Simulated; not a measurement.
# Rb₃LuP₂O₈ seen along its three axes

Rb₃LuP₂O₈, trigonal, space group P3̄m1 (No. 164), a = 5.637 Å and c = 8.023 Å. This is the relaxed structure, by PBEsol.

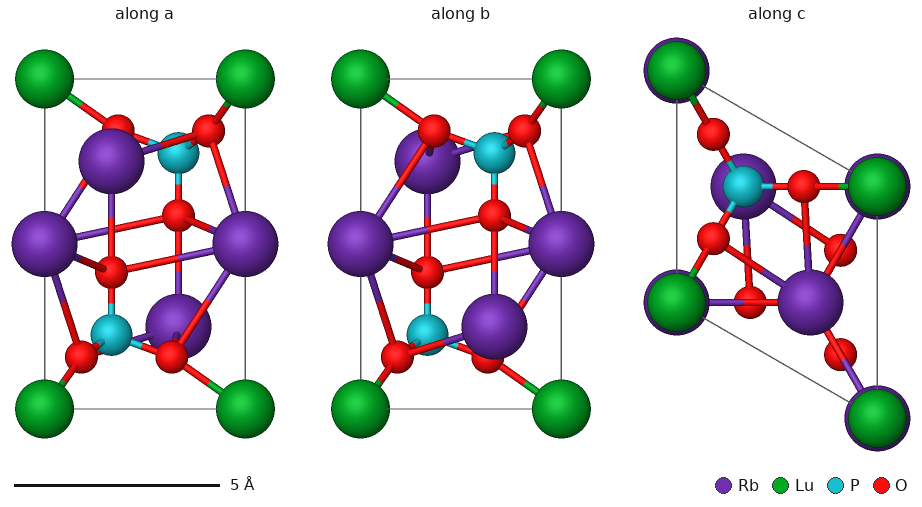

Down c the outline of the cell is a rhombus with angles of 60° and 120°, 5.64 Å on a side. The other two views show the cell's height c = 8.02 Å.

Atoms that lie behind one another merge in such a view: the 24 balls drawn show at 16 places down a, 16 places down b and 12 places down c.

The run says nothing on whether this crystal structure is the stable one.

The run (cell relaxation, PBEsol, Rb3LuP2O8, 14 atoms, k-mesh 6×6×4, cutoff 420 eV) took 2.2 min on 1 thread of Arm Neoverse V2, shared host.
